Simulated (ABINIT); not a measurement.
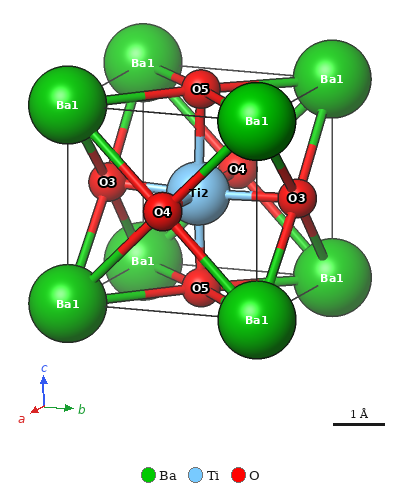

**Figure 1.** The structure as given in the input (ball-and-stick view of the cell of the calculation, seen slightly off an axis; atoms are numbered from 1 in the order of the input). An atom can appear more than once, as a periodic image.

**Run report: BaTiO3, single-point calculation**

- system: BaTiO3 (R3m, 5 atoms in the cell)
- method: Kohn-Sham DFT of a periodic cell, LDA, PseudoDojo NC SR LDA v0.4.1 standard, no spin polarisation (ABINIT 10.8.3)

The structure derives from an entry of the Crystallography Open Database.

## Input file
```
# Pseudopotentials
pp_dirpath "./"
pseudos "Ba.upf, Ti.upf, O.upf"

# Structure
acell 4.0042 4.0042 4.0042 Angstrom
rprim
     0.7061002468     0.4076671676     0.5789904333
    -0.7061002468     0.4076671676     0.5789904333
     0.0000000000    -0.8153343352     0.5789904333
ntypat 3
znucl 56 22 8
natom 5
typat 1 2 3 3 3
xred
     0.0000000000     0.0000000000     0.0000000000
     0.4845000000     0.4845000000     0.4845000000
     0.5086000000     0.0175000000     0.5086000000
     0.0175000000     0.5086000000     0.5086000000
     0.5086000000     0.5086000000     0.0175000000

# Plane-wave basis
ecut 35.0

# k points
kptopt 1
ngkpt 5 5 5
nshiftk 1
shiftk 0.0 0.0 0.0

# Exchange and correlation
ixc 7

# Bands and occupations
nband 24
occopt 3
tsmear 0.05 eV

# SCF cycle
nstep 100
tolvrs 1.0e-10

# Output
iomode 3
prtwf 0
prteig 0
prtebands 0
enunit 2
prtden 1
prtvha 1
prtvclmb 1
prtpot 1
prtelf 1
```

Hardware: 4 threads of AMD EPYC (Zen 3), 32 GiB of memory available, shared host.

Launch command:
```bash
mpirun --bind-to none -np 4 abinit run.abi > log 2>&1
```

## Log
```
.Version 10.8.3 of ABINIT
 Symmetries : space group R3 m (#160); Bravais hR (rhombohedral)
================================================================================
 Values of the parameters that define the memory need of the present run
     intxc =       0    ionmov =       0      iscf =       7    lmnmax =       6
     lnmax =       6     mgfft =      45  mpssoang =       3    mqgrid =    3001
     natom =       5  nloc_mem =       1    nspden =       1   nspinor =       1
    nsppol =       1      nsym =       6    n1xccc =    2501    ntypat =       3
    occopt =       3   xclevel =       1
       mpw =        4305          nfft =       91125          nkpt =          19
================================================================================
================================================================================

--------------------------------------------------------------------------------
------------- Echo of variables that govern the present computation ------------
--------------------------------------------------------------------------------
 -outvars: echo values of preprocessed input variables --------
            acell      7.5668413534E+00  7.5668413534E+00  7.5668413534E+00 Bohr
              amu      1.37327000E+02  4.78800000E+01  1.59994000E+01
             ecut      3.50000000E+01 Hartree
           enunit           2
              ixc           7
         kptrlatt        5    0    0      0    5    0      0    0    5
          kptrlen      3.78342068E+01
            natom           5
            nband          24
            ngfft          45      45      45
             nkpt          19
            nstep         100
             nsym           6
           ntypat           3
           occopt           3
        prtebands           0
           prteig           0
           prtelf           1
           prtpot           1
         prtvclmb           1
           prtvha           1
            prtwf           0
            rprim      7.0610024680E-01  4.0766716760E-01  5.7899043330E-01
                      -7.0610024680E-01  4.0766716760E-01  5.7899043330E-01
                       0.0000000000E+00 -8.1533433520E-01  5.7899043330E-01
          spgroup         160
           tolvrs      1.00000000E-10
           tsmear      1.83746611E-03 Hartree
            typat      1  2  3  3  3
           xangst      0.0000000000E+00  0.0000000000E+00  0.0000000000E+00
                       3.9801939823E-17 -3.9420468885E-17  3.3697849421E+00
                       1.3885197413E+00 -8.0166224649E-01  2.3988417472E+00
                      -1.3885197413E+00 -8.0166224649E-01  2.3988417472E+00
                       2.6418761282E-16  1.6033244930E+00  2.3988417472E+00
            xcart      0.0000000000E+00  0.0000000000E+00  0.0000000000E+00
                       7.5214765545E-17 -7.4493889947E-17  6.3679706438E+00
                       2.6239220315E+00 -1.5149220913E+00  4.5331539217E+00
                      -2.6239220315E+00 -1.5149220913E+00  4.5331539217E+00
                       4.9924223410E-16  3.0298441827E+00  4.5331539217E+00
             xred      0.0000000000E+00  0.0000000000E+00  0.0000000000E+00
                       4.8450000000E-01  4.8450000000E-01  4.8450000000E-01
                       5.0860000000E-01  1.7500000000E-02  5.0860000000E-01
                       1.7500000000E-02  5.0860000000E-01  5.0860000000E-01
                       5.0860000000E-01  5.0860000000E-01  1.7500000000E-02
            znucl       56.00000   22.00000    8.00000

================================================================================

 chkinp: Checking input parameters for consistency.

================================================================================
== DATASET  1 ==================================================================

--- !DatasetInfo
iteration_state: {dtset: 1, }
dimensions: {natom: 5, nkpt: 19, mband: 24, nsppol: 1, nspinor: 1, nspden: 1, mpw: 4305, }
cutoff_energies: {ecut:  35.0, pawecutdg:  -1.0, }
electrons: {nelect:   4.00000000E+01, charge:   0.00000000E+00, occopt:   3.00000000E+00, tsmear:   1.83746611E-03, }
meta: {optdriver: 0, ionmov: 0, optcell: 0, iscf: 7, paral_kgb: 0, }
...

 Exchange-correlation functional for the present dataset will be:
  LDA: Perdew-Wang 92 LSD fit to Ceperley-Alder data - ixc=7
  J.P.Perdew and Y.Wang, PRB 45, 13244 (1992)

 Real(R)+Recip(G) space primitive vectors, cartesian coordinates (Bohr,Bohr^-1):
 R(1)=  5.3429485  3.0847528  4.3811288  G(1)=  0.0935813  0.0540292  0.0760839
 R(2)= -5.3429485  3.0847528  4.3811288  G(2)= -0.0935813  0.0540292  0.0760839
 R(3)=  0.0000000 -6.1695056  4.3811288  G(3)=  0.0000000 -0.1080584  0.0760839
 Unit cell volume ucvol=  4.3325005E+02 bohr^3
 Angles (23,13,12)=  8.98370000E+01  8.98370000E+01  8.98370000E+01 degrees

 getcut: wavevector=  0.0000  0.0000  0.0000  ngfft=  45  45  45
         ecut(hartree)=     35.000   => boxcut(ratio)=   2.18345

--- Pseudopotential description ------------------------------------------------
- pspini: atom type   1  psp file is ./Ba.upf
12 -1012 2 -1 1912                            pspcod,pspxc,lmax,lloc,mmax
     nproj     2     2     2

- pspini: atom type   2  psp file is ./Ti.upf
12 -1012 2 -1 1568                            pspcod,pspxc,lmax,lloc,mmax
     nproj     2     2     2

- pspini: atom type   3  psp file is ./O.upf
12 -1012 2 -1 926                             pspcod,pspxc,lmax,lloc,mmax
     nproj     2     2     1

   2.38488445E+03                                ecore*ucvol(ha*bohr**3)
--------------------------------------------------------------------------------

================================================================================

--- !BeginCycle
iteration_state: {dtset: 1, }
solver: {iscf: 7, nstep: 100, nline: 4, wfoptalg: 0, }
tolerances: {tolvrs: 1.00E-10, }
...

     iter   Etot(hartree)      deltaE(h)  residm     vres2
 ETOT  1  -136.79643337519    -1.368E+02 1.527E-01 1.751E+03
 ETOT  2  -129.77173462668     7.025E+00 2.372E-01 2.671E+04
 ETOT  3  -137.32031657024    -7.549E+00 3.365E-02 4.062E+02
 ETOT  4  -137.33789467478    -1.758E-02 1.610E-02 2.660E+02
 ETOT  5  -137.38158376712    -4.369E-02 6.981E-03 6.604E+01
 ETOT  6  -137.39325341800    -1.167E-02 5.300E-03 1.077E+01
 ETOT  7  -137.39561151753    -2.358E-03 7.149E-03 1.051E-02
 ETOT  8  -137.39559750799     1.401E-05 8.299E-03 1.217E-01
 ETOT  9  -137.39562021020    -2.270E-05 3.951E-03 2.568E-03
 ETOT 10  -137.39562097301    -7.628E-07 2.641E-03 8.242E-06
 ETOT 11  -137.39562097938    -6.370E-09 1.356E-03 3.083E-06
 ETOT 12  -137.39562098081    -1.427E-09 1.437E-03 4.880E-07
 ETOT 13  -137.39562098097    -1.584E-10 1.039E-03 3.827E-10
 ETOT 14  -137.39562098097    -5.144E-12 5.606E-04 2.797E-09
 ETOT 15  -137.39562098097    -1.819E-12 8.672E-04 3.213E-10
 ETOT 16  -137.39562098097     3.695E-13 1.818E-04 5.423E-11

 At SCF step   16       vres2   =  5.42E-11 < tolvrs=  1.00E-10 =>converged.

 Compute ELF
--------------------------------------------------------------------------------

 Compute kinetic energy density

 Compute gradient of the electron density
 Electron Localization Function (ELF) [min:0;max:1]
)     Maximum=    8.9237E-01  at reduced coord.    0.0444    0.8000    0.0444
)     Minimum=    6.7573E-06  at reduced coord.    0.0000    0.0000    0.0000
   Integrated=    1.5543E+02

--------------------------------------------------------------------------------
 End of ELF section

 Cartesian components of stress tensor (hartree/bohr^3)
  sigma(1 1)=  2.42708535E-04  sigma(3 2)=  0.00000000E+00
  sigma(2 2)=  2.42708532E-04  sigma(3 1)=  0.00000000E+00
  sigma(3 3)=  2.44002511E-04  sigma(2 1)=  0.00000000E+00

--- !ResultsGS
iteration_state: {dtset: 1, }
comment   : Summary of ground state results
lattice_vectors:
- [  5.3429485,   3.0847528,   4.3811288, ]
- [ -5.3429485,   3.0847528,   4.3811288, ]
- [  0.0000000,  -6.1695056,   4.3811288, ]
lattice_lengths: [   7.56684,    7.56684,    7.56684, ]
lattice_angles: [ 89.837,  89.837,  89.837, ] # degrees, (23, 13, 12)
lattice_volume:   4.3325005E+02
convergence: {deltae:  3.695E-13, res2:  5.423E-11, residm:  1.818E-04, diffor: null, }
etotal    :  -1.37395621E+02
entropy   :   0.00000000E+00
fermie    :   2.70461087E-01
cartesian_stress_tensor: # hartree/bohr^3
- [  2.42708535E-04,   0.00000000E+00,   0.00000000E+00, ]
- [  0.00000000E+00,   2.42708532E-04,   0.00000000E+00, ]
- [  0.00000000E+00,   0.00000000E+00,   2.44002511E-04, ]
pressure_GPa:  -7.1534E+00
xred      :
- [  0.0000E+00,   0.0000E+00,   0.0000E+00, Ba]
- [  4.8450E-01,   4.8450E-01,   4.8450E-01, Ti]
- [  5.0860E-01,   1.7500E-02,   5.0860E-01,  O]
- [  1.7500E-02,   5.0860E-01,   5.0860E-01,  O]
- [  5.0860E-01,   5.0860E-01,   1.7500E-02,  O]
cartesian_forces: # hartree/bohr
- [ -5.41841426E-20,  -3.13806589E-22,  -3.06786745E-03, ]
- [ -1.79754061E-21,   5.13420862E-21,  -1.80310129E-04, ]
- [ -2.66865916E-04,   1.54075108E-04,   1.08272586E-03, ]
- [  2.66865916E-04,   1.54075108E-04,   1.08272586E-03, ]
- [ -9.46933805E-21,  -3.08150216E-04,   1.08272586E-03, ]
force_length_stats: {min:   1.80310129E-04, max:   3.06786745E-03, mean:   1.32506920E-03, }
...

 Integrated electronic density in atomic spheres:
 ------------------------------------------------
 Atom  Sphere_radius  Integrated_density
    1        2.00000          5.27721150
    2        2.00000          9.46050330
    3        2.00000          6.19691689
    4        2.00000          6.19691689
    5        2.00000          6.19691689
================================================================================

 ----iterations are completed or convergence reached----

 Mean square residual over all n,k,spin=   11.787E-07; max=  18.177E-05
 reduced coordinates (array xred) for    5 atoms
       0.000000000000      0.000000000000      0.000000000000
       0.484500000000      0.484500000000      0.484500000000
       0.508600000000      0.017500000000      0.508600000000
       0.017500000000      0.508600000000      0.508600000000
       0.508600000000      0.508600000000      0.017500000000
 rms dE/dt=  7.1303E-03; max dE/dt=  1.3443E-02; dE/dt below (all hartree)
    1       0.013443004368      0.013443004368      0.013443004368
    2       0.000792243974      0.000792243974      0.000792243974
    3      -0.003790712069     -0.006642413780     -0.003790712069
    4      -0.006642413780     -0.003790712069     -0.003790712069
    5      -0.003790712069     -0.003790712069     -0.006642413780

 cartesian coordinates (angstrom) at end:
    1      0.00000000000000     0.00000000000000     0.00000000000000
    2      0.00000000000000    -0.00000000000000     3.36978494210437
    3      1.38851974130497    -0.80166224648668     2.39884174722765
    4     -1.38851974130497    -0.80166224648668     2.39884174722765
    5      0.00000000000000     1.60332449297335     2.39884174722765

 cartesian forces (hartree/bohr) at end:
    1     -0.00000000000000    -0.00000000000000    -0.00306786744657
    2     -0.00000000000000     0.00000000000000    -0.00018031012868
    3     -0.00026686591552     0.00015407510815     0.00108272585842
    4      0.00026686591552     0.00015407510815     0.00108272585842
    5     -0.00000000000000    -0.00030815021630     0.00108272585842
 frms,max,avg= 9.3971903E-04 3.0678674E-03   0.000E+00  0.000E+00 -5.209E-07 h/b

 cartesian forces (eV/Angstrom) at end:
    1     -0.00000000000000    -0.00000000000000    -0.15775608695310
    2     -0.00000000000000     0.00000000000000    -0.00927191960985
    3     -0.01372279712412     0.00792286061296     0.05567600218765
    4      0.01372279712412     0.00792286061296     0.05567600218765
    5     -0.00000000000000    -0.01584572122592     0.05567600218765
 frms,max,avg= 4.8322296E-02 1.5775609E-01   0.000E+00  0.000E+00 -2.679E-05 e/A
 length scales=  7.566841353360  7.566841353360  7.566841353360 bohr
              =  4.004200000000  4.004200000000  4.004200000000 angstroms
 Fermi (or HOMO) energy (hartree) =   0.27046   Average Vxc (hartree)=  -0.43839
 Eigenvalues (hartree) for nkpt=  19  k points:
 kpt#   1, nband= 24, wtk=  0.00800, kpt=  0.0000  0.0000  0.0000 (reduced coord)
  -1.81578   -0.95594   -0.95594   -0.95558   -0.67944   -0.37707   -0.35108   -0.35108
  -0.13307   -0.13307   -0.13297    0.14659    0.14667    0.14667    0.17904    0.17904
   0.18792    0.20860    0.21388    0.21388    0.31427    0.31427    0.31968    0.39975
      occupation numbers for kpt#   1
   2.00000    2.00000    2.00000    2.00000    2.00000    2.00000    2.00000    2.00000
   2.00000    2.00000    2.00000    2.00000    2.00000    2.00000    2.00000    2.00000
   2.00000    2.00000    2.00000    2.00000    0.00000    0.00000    0.00000    0.00000
 prteigrs : prtvol=0 or 1, do not print more k-points.

 Fermi (or HOMO) energy (eV) =   7.35962   Average Vxc (eV)= -11.92916
 Eigenvalues (   eV  ) for nkpt=  19  k points:
 kpt#   1, nband= 24, wtk=  0.00800, kpt=  0.0000  0.0000  0.0000 (reduced coord)
 -49.40992  -26.01245  -26.01245  -26.00273  -18.48837  -10.26066   -9.55327   -9.55327
  -3.62111   -3.62111   -3.61819    3.98886    3.99100    3.99100    4.87193    4.87193
   5.11358    5.67639    5.81990    5.81990    8.55160    8.55160    8.69883   10.87778
 prteigrs : prtvol=0 or 1, do not print more k-points.

--- !EnergyTerms
iteration_state     : {dtset: 1, }
comment             : Components of total free energy in Hartree
kinetic             :  6.26654305304410E+01
hartree             :  2.99807783693185E+01
xc                  : -2.77476460071165E+01
Ewald energy        : -1.03236698662903E+02
psp_core            :  5.50463742543885E+00
local_psp           : -1.00745335341894E+02
non_local_psp       : -3.81678729425960E+00
internal            : -1.37395620980974E+02
'-kT*entropy'       : -2.29013277991003E-13
total_energy        : -1.37395620980974E+02
total_energy_eV     : -3.73872531101970E+03
band_energy         : -1.09204143641017E+01
...

 Cartesian components of stress tensor (hartree/bohr^3)
  sigma(1 1)=  2.42708535E-04  sigma(3 2)=  0.00000000E+00
  sigma(2 2)=  2.42708532E-04  sigma(3 1)=  0.00000000E+00
  sigma(3 3)=  2.44002511E-04  sigma(2 1)=  0.00000000E+00

-Cartesian components of stress tensor (GPa)         [Pressure= -7.1534E+00 GPa]
- sigma(1 1)=  7.14073162E+00  sigma(3 2)=  0.00000000E+00
- sigma(2 2)=  7.14073156E+00  sigma(3 1)=  0.00000000E+00
- sigma(3 3)=  7.17880172E+00  sigma(2 1)=  0.00000000E+00

== END DATASET(S) ==============================================================
================================================================================

 -outvars: echo values of variables after computation  --------
            acell      7.5668413534E+00  7.5668413534E+00  7.5668413534E+00 Bohr
           etotal     -1.3739562098E+02
            fcart     -5.4184142606E-20 -3.1380658895E-22 -3.0678674466E-03
                      -1.7975406074E-21  5.1342086190E-21 -1.8031012868E-04
                      -2.6686591552E-04  1.5407510815E-04  1.0827258584E-03
                       2.6686591552E-04  1.5407510815E-04  1.0827258584E-03
                      -9.4693380544E-21 -3.0815021630E-04  1.0827258584E-03
            rprim      7.0610024680E-01  4.0766716760E-01  5.7899043330E-01
                      -7.0610024680E-01  4.0766716760E-01  5.7899043330E-01
                       0.0000000000E+00 -8.1533433520E-01  5.7899043330E-01
           strten      2.4270853470E-04  2.4270853246E-04  2.4400251096E-04
                       0.0000000000E+00  0.0000000000E+00  0.0000000000E+00
           xangst      0.0000000000E+00  0.0000000000E+00  0.0000000000E+00
                       3.9801939823E-17 -3.9420468885E-17  3.3697849421E+00
                       1.3885197413E+00 -8.0166224649E-01  2.3988417472E+00
                      -1.3885197413E+00 -8.0166224649E-01  2.3988417472E+00
                       2.6418761282E-16  1.6033244930E+00  2.3988417472E+00
             xred      0.0000000000E+00  0.0000000000E+00  0.0000000000E+00
                       4.8450000000E-01  4.8450000000E-01  4.8450000000E-01
                       5.0860000000E-01  1.7500000000E-02  5.0860000000E-01
                       1.7500000000E-02  5.0860000000E-01  5.0860000000E-01
                       5.0860000000E-01  5.0860000000E-01  1.7500000000E-02
 Calculation completed.
```

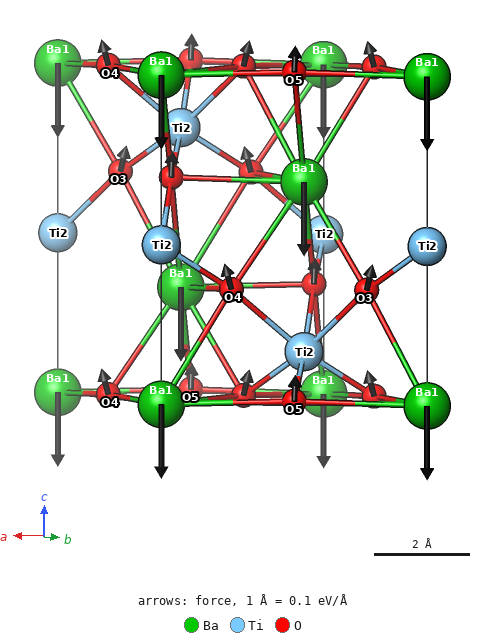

**Figure 2.** Forces on the atoms as black arrows (ball-and-stick view of the cell 3 times as large as that of the calculation, set on its symmetry axes, seen at an oblique angle; atoms are numbered from 1 in the order of the input); the smallest are left out. The largest act on Ba1 (0.16 eV/Å); all 3 O atoms (0.06 eV/Å). The geometry is not a stationary point of this energy.

## Summary

```csv
quantity,value
outcome,converged
space group (tolerance 0.01 Å),R3m (160)
electrons treated,40
free energy,−3738.7253 eV
Fermi energy,7.360 eV
gap on the k-point mesh,2.46 eV
pressure,−7.15 GPa
largest force (length of the vector),0.158 eV/Å
wall time,48 s (CPU time 3.2 min)
peak memory,0.28 GiB
```

Points of doubt noted for this run: cutoff too low for stress; dojo041 ba apart from other sets. The cell is under a tension of 7.2 GPa at this level, so it is not at its equilibrium volume.
